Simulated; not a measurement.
# Neighbours in C, shell by shell

C, hexagonal, space group P6/mmm (No. 191), a = 2.456 Å and c = 8.524 Å. This is the relaxed structure, by r²SCAN.

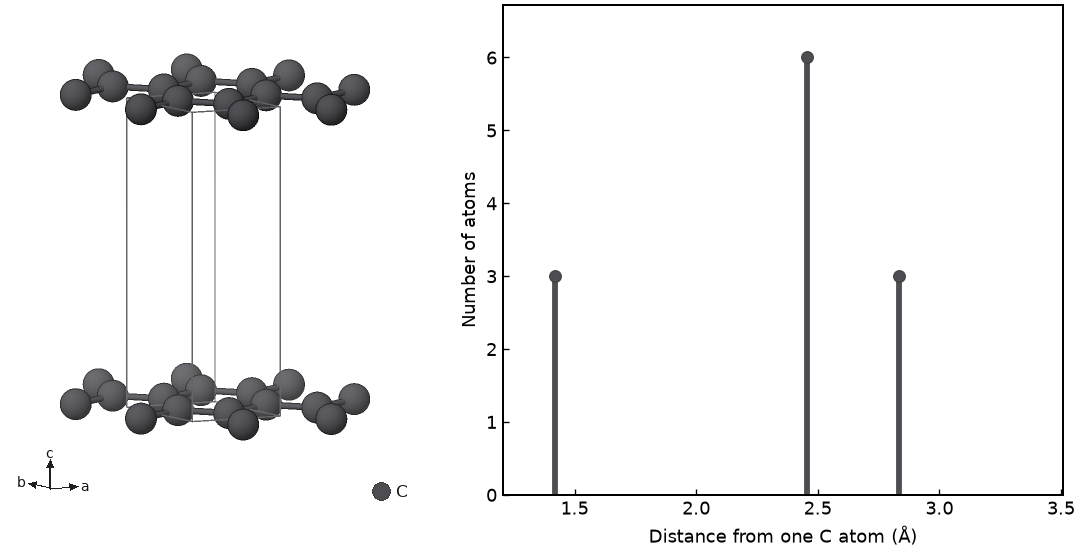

Counting outward from one C, the atoms come in shells: 3 C at 1.42 Å, 6 C at 2.46 Å and 3 C at 2.84 Å. A pair distribution function has its peaks at these distances, each broadened by the atoms' motion.

| distance (Å) | element | atoms |
| --- | --- | --- |
| 1.418 | C | 3 |
| 2.456 | C | 6 |
| 2.836 | C | 3 |

Whether C takes this structure at room conditions isn't tested here.

The underlying crystal structure is not the ambient form of C, or its cell was measured under non-ambient conditions.
